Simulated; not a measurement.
```
B Pd
1.0
     4.69180    0.00000    0.00000
     0.00000    5.12710    0.00000
     0.00000    0.00000    3.10960
B Pd
2 4
Direct
  0.00000 0.00000 0.00000
  0.50000 0.50000 0.50000
  0.25000 0.34489 0.00000
  0.75000 0.65511 0.00000
  0.75000 0.15511 0.50000
  0.25000 0.84489 0.50000
```

Space group Pnnm; computed pressure about 3 GPa in this cell.

Theory: DFT r2SCAN, scalar-relativistic, plane waves, PAW.

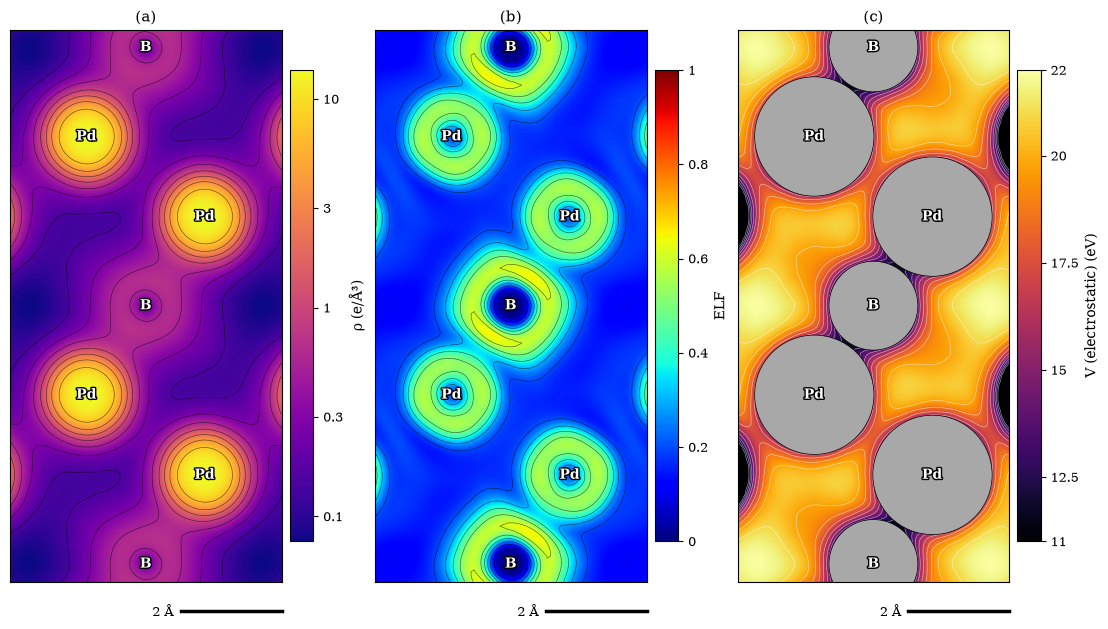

BPd$_{2}$. (a) valence electron density; (b) electron localisation function; (c) electrostatic potential energy of an electron on the (001) plane of the conventional cell. Grey discs cover the atomic cores in the potential map.

Core electrons are frozen (PAW), and the valence fields are smoothed inside the atomic spheres.

Question: Describe what can be read from this map.

Answer: The section cuts through B and Pd sites. B–Pd (2.12 Å): ρ is about 0.74 e/Å³ halfway, with its minimum of 0.61 e/Å³ about 0.8 Å from B; the ELF peaks at about 0.65 in the valence shell of B, 0.7 Å from its nucleus, and is about 0.35 at the midpoint. Between the atoms the lowest density in this plane is 0.08 e/Å³. The features right at Pd lie inside the PAW spheres, where the map follows smoothed inner orbitals and isn't to be read closely. Outside the cores the potential energy rises away from the atoms and is highest about 2.1 Å from the nearest atoms; its zero is arbitrary.

The r2SCAN single point behind this (6 atoms in its input) took 1.8 min on one thread of Arm Neoverse V1, with a peak memory of 0.84 GiB. The command was `dft run input.yaml --threads 1 --pin off --max-ram 2560MiB --backend cpu --events-out ev --progress --plain --runs-dir out`. The host was shared with other jobs. The program was a development build.
